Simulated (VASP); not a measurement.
# Which native defect does ZrSi2 form most easily?, part 4 of 7

Aim: formation energies of the vacancies and antisites of ZrSi2, in the two limits of its composition. The start is a cell from a database of measured crystal structures.

VASP 6.6.1, plane waves and PAW; the level of theory is named at each step.

So far. Step 5 (Reference Zr): The run ended after 9 ionic steps, 0.023 eV below its first step, once forces and stress met EDIFFG = -0.02. Step 5 (Reference Zr): Energy at zero smearing: -18.15583 eV.

The database entry behind the starting cell differs from later determinations by our own check (a about 0.3 % long), so it need not match the best structure at ambient conditions.

## Step 6: Relaxing the defect, 35 atoms, defect Zr vacancy

This step: PBEsol; plane waves and PAW (Zr_sv, Si) (VASP 6.6.1).

System of this step: Zr11Si24. The cell holds 35 atoms: 11 Zr and 24 Si. Its edges and angles: a = 8.347 Å, b = 8.347 Å, c = 11.090 Å, α = 77.2°, β = 77.2°, γ = 121.4°. It derives from ZrSi2. Nearest the centre at fractional (0.520, 0.730, 0.125): Si32 at 2.70 Å, Si30 at 2.70 Å, Si35 at 2.70 Å, Si31 at 2.70 Å, Si18 at 2.80 Å, Si20 at 2.80 Å, Si17 at 2.80 Å, Si14 at 2.80 Å.

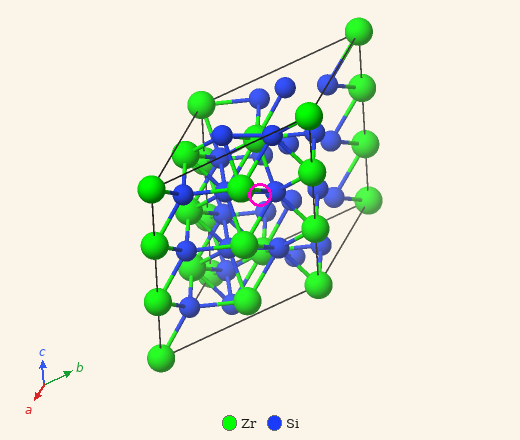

The cell of this step (zirconium green, silicon blue). A ring marks the centre wherever it is empty. Some periodic images of atoms are drawn too.

The host is treated as a metal, since its gap is under 0.3 eV or closed. The run keeps 2 symmetry operations, which cuts the number of k-points but bars distortions that break them. The atoms relax at the host's fixed cell.

Contents of INCAR:

```
SYSTEM = Zr11Si24
PREC = Normal
ENCUT = 300
EDIFF = 1E-05
NELM = 120
ISMEAR = 1
SIGMA = 0.2
LREAL = Auto
ALGO = Fast
GGA = PS
NBANDS = 144
LASPH = .TRUE.
LORBIT = 11
LWAVE = .FALSE.
LCHARG = .TRUE.
KPAR = 4
NCORE = 2
IBRION = 2
NSW = 50
ISIF = 2
EDIFFG = -0.03
POTIM = 0.4
MAXMIX = 40
ISYM = 2
```

Contents of POSCAR:

```
Zr11Si24
1.0
    1.8482879601      7.2805374917      3.6397179710
    1.8482879601     -7.2805374917      3.6397179710
   11.0897277606      0.0000000000      0.0000000000
Zr Si
11 24
Direct
    0.5202445900      0.7297554100      0.4583333300
    0.0202445900      0.2297554100      0.2916666700
    0.5202445900      0.7297554100      0.7916666700
    0.0202445900      0.2297554100      0.6250000000
    0.0202445900      0.2297554100      0.9583333300
    0.9797554100      0.7702445900      0.0416666700
    0.9797554100      0.7702445900      0.3750000000
    0.4797554100      0.2702445900      0.2083333300
    0.9797554100      0.7702445900      0.7083333300
    0.4797554100      0.2702445900      0.5416666700
    0.4797554100      0.2702445900      0.8750000000
    0.8754521400      0.3745478600      0.1250000000
    0.8754521400      0.3745478600      0.4583333300
    0.3754521400      0.8745478600      0.2916666700
    0.8754521400      0.3745478600      0.7916666700
    0.3754521400      0.8745478600      0.6250000000
    0.3754521400      0.8745478600      0.9583333300
    0.6245478600      0.1254521400      0.0416666700
    0.6245478600      0.1254521400      0.3750000000
    0.1245478600      0.6254521400      0.2083333300
    0.6245478600      0.1254521400      0.7083333300
    0.1245478600      0.6254521400      0.5416666700
    0.1245478600      0.6254521400      0.8750000000
    0.1787955600      0.0712044400      0.1250000000
    0.1787955600      0.0712044400      0.4583333300
    0.6787955600      0.5712044400      0.2916666700
    0.1787955600      0.0712044400      0.7916666700
    0.6787955600      0.5712044400      0.6250000000
    0.6787955600      0.5712044400      0.9583333300
    0.3212044400      0.4287955600      0.0416666700
    0.3212044400      0.4287955600      0.3750000000
    0.8212044400      0.9287955600      0.2083333300
    0.3212044400      0.4287955600      0.7083333300
    0.8212044400      0.9287955600      0.5416666700
    0.8212044400      0.9287955600      0.8750000000
```

Contents of KPOINTS:

```
Automatic mesh
0
Gamma
4 4 3
0 0 0
```

PAW data sets: Zr_sv and Si (PBE family, release 64).

Run with:

```bash
> mpirun -np 8 vasp_std
```

What it wrote:

```text
[banner, memory and clock lines left out]
running    8 mpi-ranks, on    1 nodes
 distrk:  each k-point on    2 cores,    4 groups
 distr:  one band on    2 cores,    1 groups

 POSCAR found type information on POSCAR ZrSi
 POSCAR found :  2 types and      35 ions
 [... a notice as in an earlier step ...]

 LDA part: xc-table for (Slater+PW92), standard interpolation
 POSCAR, INCAR and KPOINTS ok, starting setup
 FFT: planning ... GRIDC
 FFT: planning ... GRID_SOFT
 FFT: planning ... GRID
 WAVECAR not read
 entering main loop
       N       E                     dE             d eps       ncg     rms          rms(c)
DAV:   1     0.122712582960E+04    0.12271E+04   -0.79415E+04  4992   0.978E+02
DAV:   2    -0.134960374496E+03   -0.13621E+04   -0.13101E+04  5696   0.301E+02
DAV:   3    -0.254540595555E+03   -0.11958E+03   -0.11776E+03  6880   0.707E+01
DAV:   4    -0.268587889112E+03   -0.14047E+02   -0.14000E+02  7872   0.201E+01
DAV:   5    -0.269586765946E+03   -0.99888E+00   -0.99855E+00  6784   0.458E+00    0.597E+01
RMM:   6    -0.260878201403E+03    0.87086E+01   -0.22378E+01  5724   0.981E+00    0.274E+01
RMM:   7    -0.261208937733E+03   -0.33074E+00   -0.20820E+01  6055   0.717E+00    0.410E+00
RMM:   8    -0.260768816555E+03    0.44012E+00   -0.41407E+00  5163   0.509E+00    0.495E+00
RMM:   9    -0.260727460300E+03    0.41356E-01   -0.59754E-01  6825   0.177E+00    0.943E-01
RMM:  10    -0.260749359866E+03   -0.21900E-01   -0.22401E-01  7920   0.677E-01    0.912E-01
RMM:  11    -0.260753969410E+03   -0.46095E-02   -0.55424E-02  8637   0.350E-01    0.991E-01
RMM:  12    -0.260756013002E+03   -0.20436E-02   -0.21396E-02  8648   0.218E-01    0.105E+00
RMM:  13    -0.260760758079E+03   -0.47451E-02   -0.14096E-02  7540   0.276E-01    0.170E+00
RMM:  14    -0.260767980714E+03   -0.72226E-02   -0.12165E-02  7535   0.283E-01    0.238E+00
RMM:  15    -0.260754770201E+03    0.13211E-01   -0.18963E-02  7054   0.419E-01    0.121E+00
RMM:  16    -0.260751502151E+03    0.32680E-02   -0.20147E-02  7409   0.394E-01    0.210E-01
RMM:  17    -0.260751965031E+03   -0.46288E-03   -0.17529E-03  5860   0.137E-01    0.452E-01
RMM:  18    -0.260751598152E+03    0.36688E-03   -0.19716E-03  6637   0.147E-01    0.434E-02
RMM:  19    -0.260751828993E+03   -0.23084E-03   -0.15723E-03  6879   0.108E-01    0.192E-01
RMM:  20    -0.260751665910E+03    0.16308E-03   -0.37898E-04  6103   0.645E-02    0.368E-02
RMM:  21    -0.260751665631E+03    0.27866E-06   -0.14516E-04  6946   0.261E-02    0.891E-03
RMM:  22    -0.260751665432E+03    0.19942E-06   -0.66402E-05  5961   0.177E-02
   1 F= -.26075167E+03 E0= -.26075004E+03  d E =-.260752E+03
 curvature:   0.00 expect dE= 0.000E+00 dE for cont linesearch  0.000E+00
 trial: gam= 0.00000 g(F)=  0.231E+00 g(S)=  0.000E+00 ort = 0.000E+00 (trialstep = 0.100E+01)
 search vector abs. value=  0.231E+00
 bond charge predicted
       N       E                     dE             d eps       ncg     rms          rms(c)
DAV:   1    -0.260922359094E+03   -0.17069E+00   -0.68709E+00  5848   0.785E+00    0.757E-01
RMM:   2    -0.260939975154E+03   -0.17616E-01   -0.22447E-01  5883   0.130E+00    0.492E-01
RMM:   3    -0.260952370100E+03   -0.12395E-01   -0.75989E-02  6732   0.724E-01    0.157E+00
RMM:   4    -0.260942185279E+03    0.10185E-01   -0.25846E-02  6320   0.544E-01    0.148E-01
RMM:   5    -0.260945658262E+03   -0.34730E-02   -0.39074E-02  6447   0.514E-01    0.100E+00
RMM:   6    -0.260942633589E+03    0.30247E-02   -0.14576E-02  6260   0.423E-01    0.121E-01
RMM:   7    -0.260943475389E+03   -0.84180E-03   -0.60829E-03  7359   0.181E-01    0.361E-01
RMM:   8    -0.260943148145E+03    0.32724E-03   -0.16436E-03  7136   0.952E-02    0.170E-01
RMM:   9    -0.260943168117E+03   -0.19972E-04   -0.77279E-04  8518   0.492E-02    0.134E-01
RMM:  10    -0.260943134491E+03    0.33626E-04   -0.42251E-04  8063   0.439E-02    0.515E-02
RMM:  11    -0.260943138731E+03   -0.42402E-05   -0.24364E-04  8109   0.300E-02    0.106E-02
RMM:  12    -0.260943146636E+03   -0.79045E-05   -0.81769E-05  5192   0.175E-02
   2 F= -.26094315E+03 E0= -.26094134E+03  d E =-.191481E+00
[...]
WARNING in EDDRMM: call to ZHEGV failed, returncode =   6  3    100
[... from here on, the cycles between the ionic steps are left out ...]
   3 F= -.26109724E+03 E0= -.26109523E+03  d E =-.345575E+00
[...]
WARNING in EDDRMM: call to ZHEGV failed, returncode =   8  4     77
   4 F= -.26120420E+03 E0= -.26120245E+03  d E =-.106962E+00
[...]
WARNING in EDDRMM: call to ZHEGV failed, returncode =   8  4     22
   5 F= -.26125412E+03 E0= -.26125282E+03  d E =-.156876E+00
[...]
WARNING in EDDRMM: call to ZHEGV failed, returncode =   8  4    107
[...]
WARNING in EDDRMM: call to ZHEGV failed, returncode =   8  4    106
[...]
WARNING in EDDRMM: call to ZHEGV failed, returncode =   6  3     65
WARNING in EDDRMM: call to ZHEGV failed, returncode =   6  3    114
   6 F= -.26128319E+03 E0= -.26128203E+03  d E =-.290686E-01
[...]
WARNING in EDDRMM: call to ZHEGV failed, returncode =   8  4    114
[...]
WARNING in EDDRMM: call to ZHEGV failed, returncode =   8  4     40
   7 F= -.26128580E+03 E0= -.26128473E+03  d E =-.316811E-01
[...]
WARNING in EDDRMM: call to ZHEGV failed, returncode =   8  4    112
[...]
WARNING in EDDRMM: call to ZHEGV failed, returncode =   8  4     55
[...]
WARNING in EDDRMM: call to ZHEGV failed, returncode =   6  3    115
   8 F= -.26129318E+03 E0= -.26129219E+03  d E =-.738647E-02
[...]
WARNING in EDDRMM: call to ZHEGV failed, returncode =   8  4     69
WARNING in EDDRMM: call to ZHEGV failed, returncode =   8  4     71
   9 F= -.26129373E+03 E0= -.26129280E+03  d E =-.793178E-02
[...]
WARNING in EDDRMM: call to ZHEGV failed, returncode =   8  4     64
[...]
WARNING in EDDRMM: call to ZHEGV failed, returncode =   6  3    113
[...]
WARNING in EDDRMM: call to ZHEGV failed, returncode =   6  3    104
[...]
WARNING in EDDRMM: call to ZHEGV failed, returncode =   6  3     75
  10 F= -.26129701E+03 E0= -.26129608E+03  d E =-.327805E-02
  11 F= -.26129699E+03 E0= -.26129606E+03  d E =-.326448E-02
 curvature:  -1.89 expect dE=-0.222E-02 dE for cont linesearch -0.641E-06
 trial: gam= 0.24546 g(F)=  0.118E-02 g(S)=  0.000E+00 ort =-0.424E-04 (trialstep = 0.212E+01)
 search vector abs. value=  0.148E-02
 bond charge predicted
       N       E                     dE             d eps       ncg     rms          rms(c)
DAV:   1    -0.261297641672E+03   -0.64794E-03   -0.27208E-01  5288   0.161E+00    0.139E-01
RMM:   2    -0.261298293033E+03   -0.65136E-03   -0.79453E-03  5820   0.252E-01    0.815E-02
RMM:   3    -0.261298372410E+03   -0.79376E-04   -0.12729E-03  6864   0.836E-02    0.813E-02
RMM:   4    -0.261298411099E+03   -0.38690E-04   -0.39423E-04  8080   0.355E-02    0.855E-02
WARNING in EDDRMM: call to ZHEGV failed, returncode =   6  3     53
RMM:   5    -0.261298425797E+03   -0.14698E-04   -0.11332E-04  7301   0.190E-02    0.945E-02
RMM:   6    -0.261298423208E+03    0.25887E-05   -0.13744E-05  3848   0.122E-02
  12 F= -.26129842E+03 E0= -.26129744E+03  d E =-.142886E-02
 trial-energy change:   -0.001429  1 .order   -0.001439   -0.002468   -0.000411
 step:   2.5383(harm=  2.5383)  dis= 0.00928  next Energy=  -261.298474 (dE=-0.148E-02)
 reached required accuracy - stopping structural energy minimisation
```

The job ended after 4.7 min (8 MPI ranks of AMD EPYC 9R45, shared host; peak memory 2.6 GiB; 37 min of CPU time).

OUTCAR, selected parts (step 6):

```text
   k-points           NKPTS =     17   k-points in BZ     NKDIM =     17   number of bands    NBANDS=    144

   NELECT =     228.0000    total number of electrons

 E-fermi :   9.4750

 k-point     1 :       0.0000    0.0000    0.0000
  band No.  band energies     occupation
    ...
    111       8.4981      2.00000
    112       8.5887      2.00000
    113       8.6193      2.00000
    114       8.8862      2.00025
    115       9.3252      1.95177
    116       9.9239     -0.00672
    117      10.0089     -0.00105
    118      10.0697     -0.00022
    119      10.7712     -0.00000
    120      10.7826     -0.00000
    ...

  Total       -9.9053310     -9.1844909     -5.5179166      0.0000000      0.0000000     -0.1752788
  in kB      -27.0020985    -25.0370764    -15.0419332      0.0000000      0.0000000     -0.4778129
  external PRESSURE =     -22.3603694 kB  Pullay stress =       0.0000000 kB

 POSITION                                       TOTAL-FORCE (eV/Angst)
 -----------------------------------------------------------------------------------
      7.39209     -1.49733      4.55039        -0.013801      0.006206     -0.010996
      3.68358     -1.49616      0.86233         0.002315      0.000928     -0.008300
     11.09079     -1.49733      4.54890         0.013801      0.006206      0.010996
      7.39315     -1.48764      0.90993        -0.000000      0.015742      0.000000
     11.10272     -1.49616      0.95753        -0.002315      0.000928      0.008300
      3.71324      1.54509      6.39180        -0.004500     -0.017187      0.013530
      7.38412      1.55098      6.38032         0.007161      0.005651      0.004772
      3.67991      1.54509      2.70750         0.004500     -0.017187     -0.013530
     11.08149      1.52475      6.35908         0.008348     -0.006626      0.003508
      7.40138      1.52475      2.74022        -0.008348     -0.006626     -0.003508
     11.09876      1.55098      2.71898        -0.007161      0.005651     -0.004772
      3.69658      3.65058      4.54965        -0.000000     -0.009042      0.000000
      7.38505      3.66130      4.53663        -0.004504      0.000199     -0.006210
      5.51529     -3.56104      4.55265        -0.006351     -0.006698      0.001136
     11.09783      3.66130      4.56266         0.004504      0.000199      0.006210
      9.24144     -3.63311      4.54965        -0.000000     -0.009069      0.000000
     12.96759     -3.56104      4.54665         0.006351     -0.006698     -0.001136
      1.84948      3.75017      2.68384         0.007895     -0.022968     -0.001941
      5.54801      3.63373      2.72210        -0.011539     -0.006639      0.005381
      3.69538     -3.53037      2.77573        -0.007895     -0.022968      0.001941
      9.23374      3.64041      2.72586         0.009622     -0.009941     -0.000773
      7.40085     -3.64013      2.73372        -0.009622     -0.009941      0.000773
     11.08658     -3.64681      2.73748         0.011539     -0.006639     -0.005381
      1.84829      0.67697      0.90993        -0.000000      0.020326      0.000000
[...]
-----------------------------------------------------------------------------------
    total drift:                                0.000000     -0.037618      0.000000

  FREE ENERGIE OF THE ION-ELECTRON SYSTEM (eV)
  ---------------------------------------------------
  free  energy   TOTEN  =      -261.2984232084 eV

  energy  without entropy=     -261.2954686246  energy(sigma->0) =     -261.29743835

[... 6 parts as in an earlier step ...]

[... 11 further parts left out ...]
```

The run keeps the 2 symmetry operations of its start, so it cannot find a distortion of lower symmetry.

Step by step:

| step | energy less that of the first step (eV) | largest force (eV/Å) |
| --- | --- | --- |
| 1 | 0.0000 | 1.0345 |
| 2 | -0.1915 | 0.7355 |
| 3 | -0.3456 | 0.4375 |
| 4 | -0.4525 | 0.3061 |
| 5 | -0.5025 | 0.2791 |
| 6 | -0.5315 | 0.1170 |
| 7 | -0.5341 | 0.1431 |
| 8 | -0.5415 | 0.1451 |
| 9 | -0.5421 | 0.1481 |
| 10 | -0.5453 | 0.0459 |
| 11 | -0.5453 | 0.0466 |
| 12 | -0.5468 | 0.0244 |

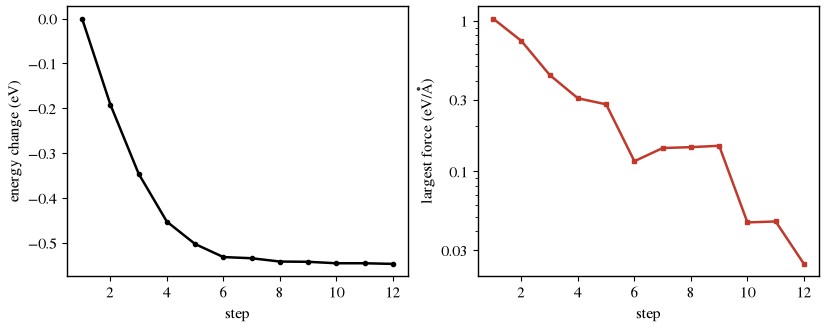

Energy and largest force along the relaxation.

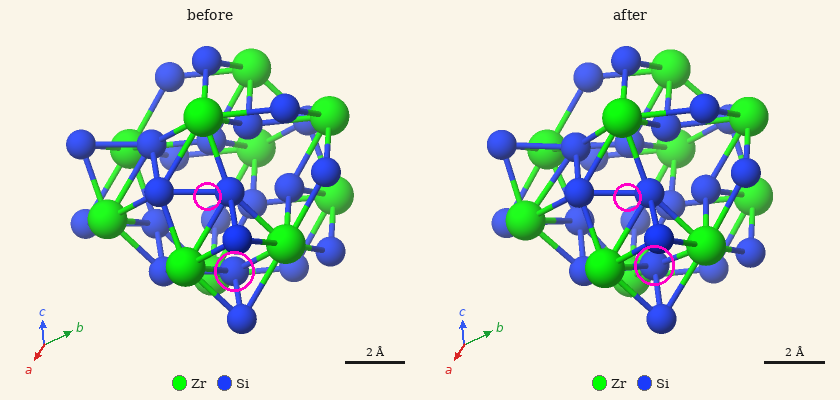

Before and after: the atoms that start within 5 Å of the centre. Si35, which moves most, is ringed if it is among them. A ring with no atom in it marks the empty centre.

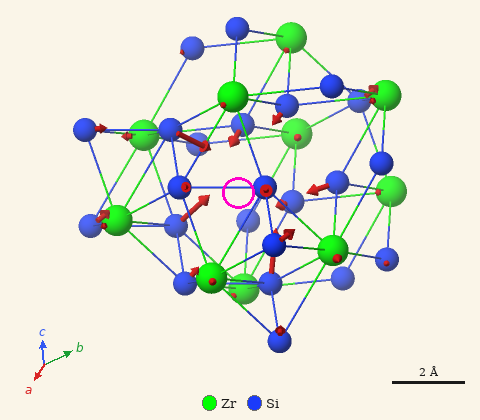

Displacements in the relaxation near the centre, exaggerated; the longest in the cell stands for 0.23 Å. A ring marks the centre wherever it is empty.

The atoms that moved most (Å):

| atom | dx | dy | dz | length |
| --- | --- | --- | --- | --- |
| Si35 | 0.160 | -0.142 | -0.092 | 0.233 |
| Si31 | -0.160 | -0.142 | 0.092 | 0.233 |
| Si32 | -0.160 | -0.107 | -0.101 | 0.217 |
| Si30 | 0.160 | -0.107 | 0.101 | 0.217 |
| Si20 | -0.001 | 0.116 | 0.046 | 0.125 |
| Si18 | 0.001 | 0.116 | -0.046 | 0.125 |
| Si24 | 0.000 | -0.106 | 0.000 | 0.106 |
| Si14 | -0.030 | 0.073 | 0.003 | 0.078 |

The relaxed structure:

```xyz
35
Lattice="1.8483 7.2805 3.6397 1.8483 -7.2805 3.6397 11.0897 0.0000 0.0000" Properties=species:S:1:pos:R:3 pbc="T T T"
Zr    7.3921   -1.4973    4.5504
Zr    3.6836   -1.4962    0.8623
Zr   11.0908   -1.4973    4.5489
Zr    7.3932   -1.4876    0.9099
Zr   11.1027   -1.4962    0.9575
Zr    3.7132    1.5451    6.3918
Zr    7.3841    1.5510    6.3803
Zr    3.6799    1.5451    2.7075
Zr   11.0815    1.5248    6.3591
Zr    7.4014    1.5248    2.7402
Zr   11.0988    1.5510    2.7190
Si    3.6966    3.6506    4.5496
Si    7.3851    3.6613    4.5366
Si    5.5153   -3.5610    4.5526
Si   11.0978    3.6613    4.5627
Si    9.2414   -3.6331    4.5496
Si   12.9676   -3.5610    4.5466
Si    1.8495    3.7502    2.6838
Si    5.5480    3.6337    2.7221
Si    3.6954   -3.5304    2.7757
Si    9.2337    3.6404    2.7259
Si    7.4009   -3.6401    2.7337
Si   11.0866   -3.6468    2.7375
Si    1.8483    0.6770    0.9099
Si    5.5432    0.7341    0.9517
Si    5.5066    0.7351    4.5387
Si    9.2431    0.7341    0.8682
Si    9.2414    0.8429    4.5496
Si   12.9763    0.7351    4.5606
Si    2.0082   -0.8903    2.8304
Si    5.3848   -0.9249    2.8217
Si    5.3849   -0.8903    6.2689
Si    9.2380   -0.7472    2.7410
Si    9.2449   -0.7472    6.3583
Si   13.0981   -0.9249    6.2776
```

This step gave:

```yaml
electronic_cycles: 127
electrons: 228
free_energy_toten: -261.2984 eV
energy_at_zero_smearing: -261.2974 eV
fermi_energy: 9.475 eV
```

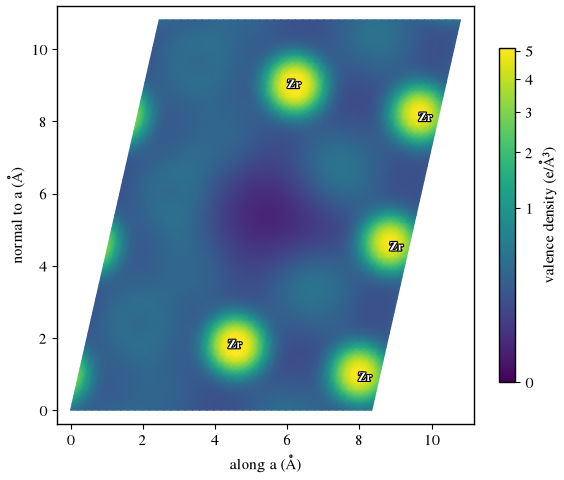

Valence density in the ac plane at fractional y = 0.730, through the centre, with atoms of Zr within 0.45 Å of it. It is the smooth field of the valence electrons, not physical close to the nuclei. The colour scale is stretched toward low values.

The run ended after 12 ionic steps, 0.547 eV below its first step, once the forces on the free atoms met EDIFFG = -0.03.

The 10 first neighbours (Si) lie 2.79 Å from the site on average (2.70 to 2.96) in the perfect crystal and 2.66 Å on average after the relaxation (-4.8 %, spread from 2.49 to 2.90 Å).

## Step 7: This defect's formation energies, 35 atoms, defect vacancy, element Zr

This step: point defect, PBEsol; plane waves and PAW (VASP 6.6.1).

This step runs nothing: it gathers the runs above.

This step gave:

```yaml
formation_energy_of_the_neutral_defect: 3.766 eV
host_formation_enthalpy: -0.7592 eV/atom
```

Formation energy:

| formation energy (eV) | largest move (Å) |
| --- | --- |
| 3.766 | 0.2327 |

E_f is E(defect cell) less E(perfect cell), corrected for the atoms exchanged with their references.

References, in eV an atom: Si -5.745 (crystal Fd-3m) and Zr -9.078 (crystal P6_3/mmc). They were run at the supercell's cutoff and functional, without U, and count each element from its own phase.

(Continued in part 5 of 7.)

[Lines on the potential files, build, host, timing and source positions are cut from VASP's logs without a mark.]

[Logs are printed without paths, hosts, clocks, repeated set-up lines and the standing remarks that a program may print on its own settings, such as how far it seeks lower states.]

[Hosts, paths, dates, database ids (printed as entryN), source tags and the programs' standing remarks are cut or masked in the printed files.]

[Runs that stopped without an error message from VASP are left out.]

[In band tables of VASP the shares of atoms and orbitals are scaled to a sum of 1 inside the atoms' spheres.]
